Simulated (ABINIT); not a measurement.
# Electron bands of LiH

LiH (space group Fm3̄m, No. 225), with a = 4.074 Å. These bands were computed with PBE in ABINIT (a plane-wave cutoff of 898 eV). Dots are the computed points. Zero is the top of the valence band.

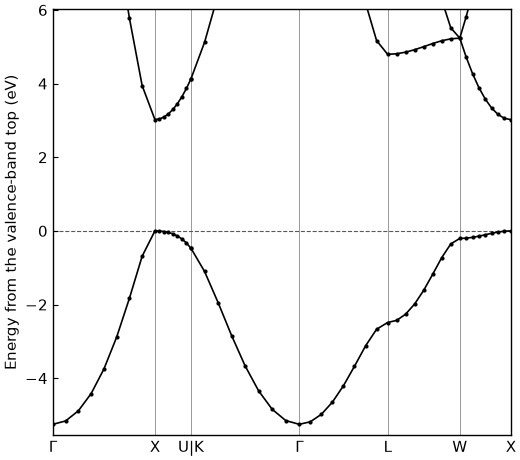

Both band edges lie at X on this path. The smallest gap on the path, 3.02 eV, is a vertical one to within 0.01 eV. The uppermost valence band stands alone and spans 5.3 eV. PBE as a rule gives too small a gap, so the measured one is probably larger.

```
point  highest filled (eV)  lowest empty (eV)  difference (eV)
    Γ                −5.25              15.48            20.73
    X                 0.00               3.02             3.02
    U                −0.47               4.13             4.61
    K                −0.47               4.13             4.61
    L                −2.49               4.80             7.28
    W                −0.20               5.24             5.44
```

Some of these levels lie outside the frame of the plot.

Measured cost of this study's runs, whether or not they are used above (ABINIT, PBE, LiH, 2 atoms, cutoff 33 Ha), all on 8 MPI ranks of Arm Neoverse V2, shared host:

| run | k-mesh | wall time |
| --- | --- | --- |
| SCF | 8×8×8 | 1.9 s |
| bands | – | 1.8 s |

Each time is that of one step. Some steps read the files of earlier runs, which need not all be listed here.
